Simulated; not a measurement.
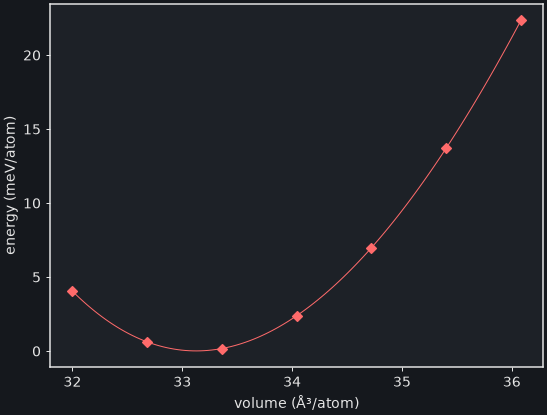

The figure shows the energy against volume for MgI₂, space group P-3m1 (No. 164).

Structure:
```xyz
3
Lattice="4.1400 0.0000 0.0000 -2.0700 3.5853 0.0000 0.0000 0.0000 6.8800" Properties=species:S:1:pos:R:3 pbc="T T T"
I     2.0700    1.1951    5.1600
I     0.0000    2.3902    1.7200
Mg    0.0000    0.0000    0.0000
```

Calculation: plane-wave DFT, no spin polarisation; energies at scaled volumes of the given cell, shape and fractions fixed, counted from the fit's minimum, third-order Birch-Murnaghan fit. Level: PBEsol.

```json
{"setting": "k mesh", "value": "8×8×4"}
{"setting": "occupations", "value": "Fermi–Dirac"}
{"setting": "smearing width", "value": "0.05 eV"}
{"setting": "potentials", "value": "built-in PAW"}
{"setting": "wave cutoff", "value": "420 eV"}
{"setting": "density cutoff", "value": "1680 eV"}
```

This calculation gives: equilibrium volume 33.13 Å³/atom and bulk modulus 31.7 GPa.

Now the level changes from PBEsol to r2SCAN. The second calculation uses wave cutoff 500.0 eV and k mesh 8×8×4. What happens?

The equilibrium volume rises from 33.13 to 34.19 Å³/atom (+3.2 %) and the bulk modulus hardly changes (31.7 and 31.7 GPa).

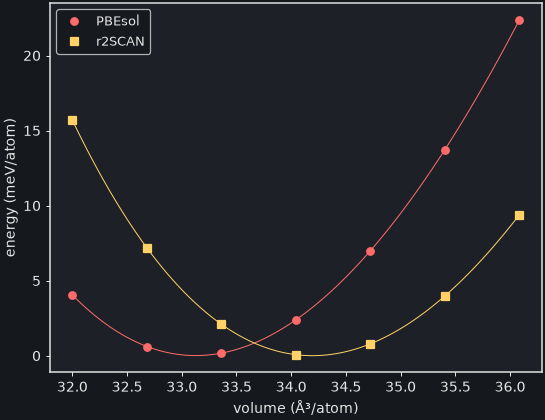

The two results together.

For both, limits of the calculation: shape and atomic fractions are frozen while scaling, which makes layered, chain and framework solids too stiff.

V0 and the bulk modulus come from third-order Birch–Murnaghan fits.

Wall times with 3 atoms in the input: PBEsol single point (7 runs), 12 to 16 s each; r2SCAN single point (7 runs), 19 to 30 s each; PBEsol equation of state, 92 s; r2SCAN equation of state, 2.8 min. They ran on 2 threads of Intel Xeon at 2.5 GHz (Skylake/Cascade Lake). The times give a sense of scale, and aren't a controlled comparison. The hosts were shared, and the program was a development build.
